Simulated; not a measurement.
# Monolayer GaSe: where in the zone the states lie

A single sheet of GaSe, cut from the crystal (space group R3m), with relaxed atoms (a = 3.710 Å in the plane). Each panel shows, at one energy, how strongly the states near the upper side of the sheet fill the zone, whose edge is drawn. Taken from a PBEsol calculation by the program (a plane-wave cutoff of 420 eV and 12 × 12 × 1 k-points). Energies count from the highest filled state on the mesh of k-points.

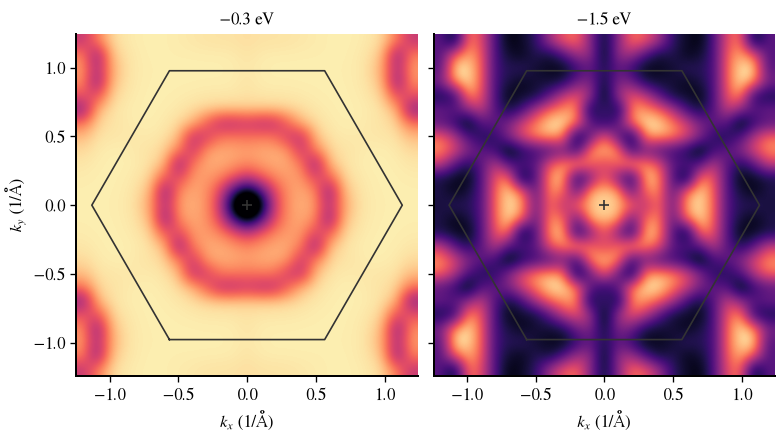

The weight is largest around Γ for −0.3 eV and 0.8 1/Å from Γ for −1.5 eV.

The maps come from a grid 0.10 1/Å apart, with levels 200 meV wide and colours smoothed between the points, so contours are blurred, and faint weight can be the tail of states at nearby energies. Dark means much weight, and each panel has its own colour scale. Spin–orbit coupling is left out.

Run times and hardware (PBEsol, GaSe, 4 atoms, k-mesh 12×12×1, cutoff 420 eV), all on 2 threads of Intel Xeon Platinum 8259CL at 2.50GHz (Skylake/Cascade Lake), shared host:

| run | wall time |
| --- | --- |
| SCF, states at listed k-points, fields at the nuclei and DOS | 23 s |
| SCF and states at listed k-points | 51 s |
